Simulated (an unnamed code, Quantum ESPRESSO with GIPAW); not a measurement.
# SiO2: telling polymorphs apart by 29Si NMR

All values are calculated: GIPAW with PBEsol, plane-wave PAW files from pslibrary 1.0.0 recipes, without spin-orbit coupling (Quantum ESPRESSO with GIPAW, a patched development version). Shifts follow from reference lines fitted to measured solids with this functional and these files. 29Si: δ = (325.3 − σ), zero at TMS, fitted to 10 measured values, from Al2Si2O5(OH)4, BaSiO3, CaAl2Si2H4O10, Li2Si2O5, LiAlSi2O6, Na2Si2O5, SiO2 and SrLi2SiO4, with a scatter of 1.6 ppm r.m.s., with σ taken with the shape term of a sphere. Kinds of site that fitted badly were split off after the misses were seen, so the scatter is that of the points kept. Spans are on the shift scale, from tensors without the shape term.

Some cells are computed entries of the Materials Project and may be hypothetical forms.

4 structures of SiO2 from crystal databases, some of which may be hypothetical or stable only far from ambient conditions:

| form | space group | atoms in the primitive cell | its edges (Å) | geometry | Si sites |
| --- | --- | --- | --- | --- | --- |
| A | R32 | 9 | 5.28, 5.28, 5.28 | atoms relaxed | SiO4, Q4 (3 atoms) |
| B | Ama2 | 12 | 8.28, 5.06, 5.06 | atoms relaxed | SiO4, Q4 (4 atoms) |
| C | P4_2/mcm | 24 | 8.23, 8.23, 5.56 | atoms relaxed | SiO4, Q4 (8 atoms) |
| D | Fddd | 12 | 8.74, 7.73, 5.27 | atoms relaxed | SiO4, Q4 (4 atoms) |

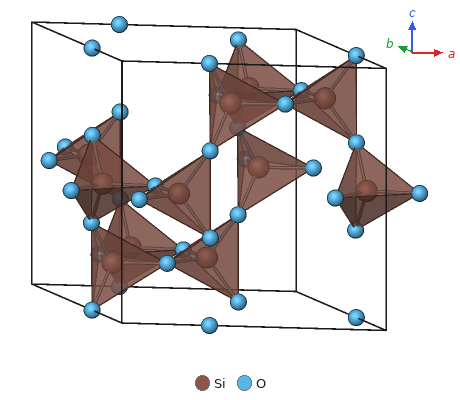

Form A (silicon brown, oxygen blue). Bonds to atoms that aren't drawn are left out. Some periodic images of atoms are drawn too.

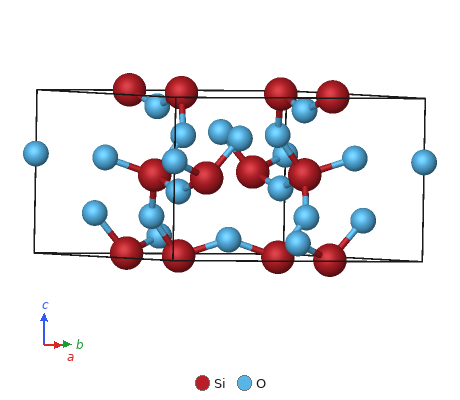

Form B (silicon red, oxygen blue). Bonds to atoms that aren't drawn are left out. Some periodic images of atoms are drawn too.

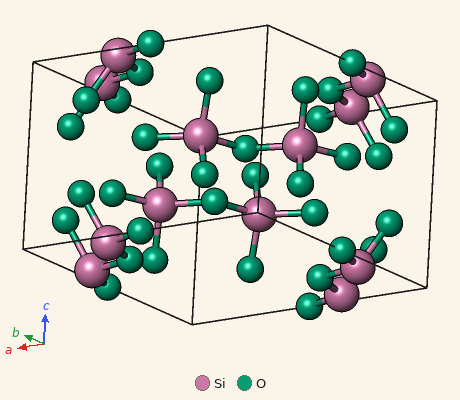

Form C (silicon pink, oxygen teal). Some periodic images of atoms are drawn too.

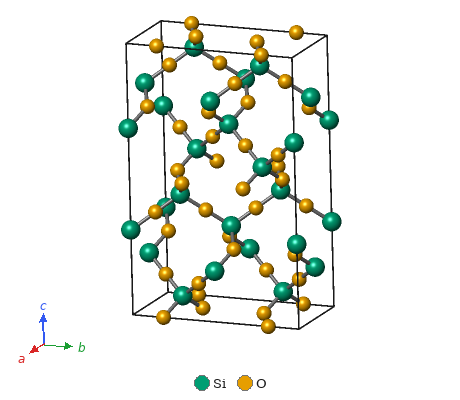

Form D (silicon teal, oxygen orange). Bonds to atoms that aren't drawn are left out. Some periodic images of atoms are drawn too.

One of them gives these 29Si lines:

| δ_iso (ppm) | relative area | span (ppm) |
| --- | --- | --- |
| -106.6 | 1 | 17.9 |

Simulated spectrum, 29Si MAS at 8 kHz, 18.8 T (159.2 MHz), lines broadened by 0.8 ppm; rigid lattice, with dipolar and J couplings left out: a single narrow line at -106.6 ppm.

**Question.** Which form is it?

Form C (P4_2/mcm). The calculated lines of all forms:

| form | δ_iso (ppm) | relative area | span (ppm) |
| --- | --- | --- | --- |
| A | -106.5 | 1 | 26.9 |
| B | -111.9 | 1 | 4.8 |
| C | -106.6 | 1 | 17.9 |
| D | -117.4 | 1 | 9.3 |

What tells it apart: from A, the span (18 against 27 ppm); from B, the span (18 against 5 ppm); from D, the position, 10.8 ppm apart in the mean, several times the scatter of the reference line.

Wall times in the study that this comes from, which may hold more runs than are used here (PBEsol, SiO2), on shared hosts:

| program | run | atoms | k-mesh | cutoff | hardware | wall time |
| --- | --- | --- | --- | --- | --- | --- |
| unnamed code | SCF and fields at the nuclei | 12 | 4×4×4 | 420 eV | 4 threads of Arm Neoverse V1 | 2.2 s |
| unnamed code | SCF and fields at the nuclei | 24 | 3×3×3 | 420 eV | 4 threads of Arm Neoverse V2 | 3.1 s |
| unnamed code | SCF and fields at the nuclei | 12 | 2×4×4 | 420 eV | 4 threads of Arm Neoverse V2 | 2.5 s |
| unnamed code | SCF and fields at the nuclei | 9 | 4×4×4 | 420 eV | 4 threads of Arm Neoverse V2 | 2.6 s |

Each time is that of one step. Some steps read the files of earlier runs, which need not all be listed here.

[Hosts, paths, dates, database ids (printed as entryN), source tags and the programs' standing remarks are cut or masked in the printed files.]

[This study's Quantum ESPRESSO runs used a patched development version (8.0dev).]
